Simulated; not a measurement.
# MoTe₂: crystal structure

MoTe₂, hexagonal, space group P6₃/mmc (No. 194); a = 3.557 Å and c = 15.277 Å. The picture shows the structure after relaxing cell and atoms with PBE.

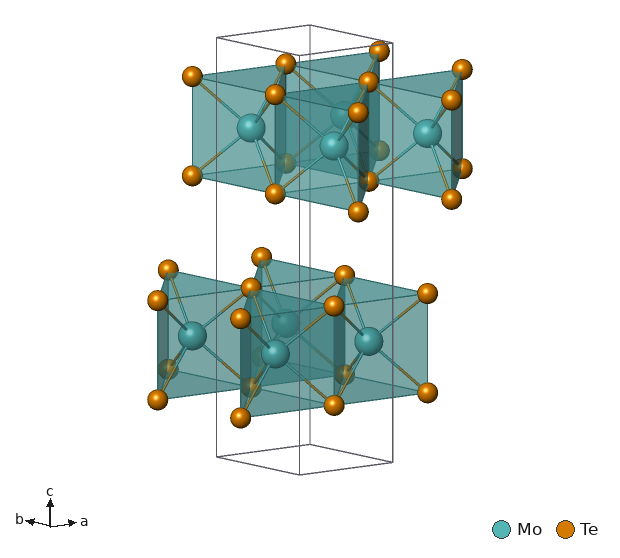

The Mo atoms sit inside the shaded polyhedra. Thin lines mark the conventional cell. Atoms beyond the cell are drawn where they complete the neighbours of those inside.

Each Mo has six Te neighbours, 2.74 Å away, at the corners of a trigonal prism. The MoTe₆ trigonal prisms share edges with one another. Each Te is bound to three Mo. The bonds drawn link the atoms into layers; none run from one layer to the next.

The conventional cell holds 2 formula units in 167.4 Å³, which makes a density of 6.97 g/cm³.

Measured cost: 30 s on 4 threads of Arm Neoverse V2, shared host (cell relaxation, PBE, Te2Mo, 6 atoms, k-mesh 9×9×2, cutoff 420 eV).
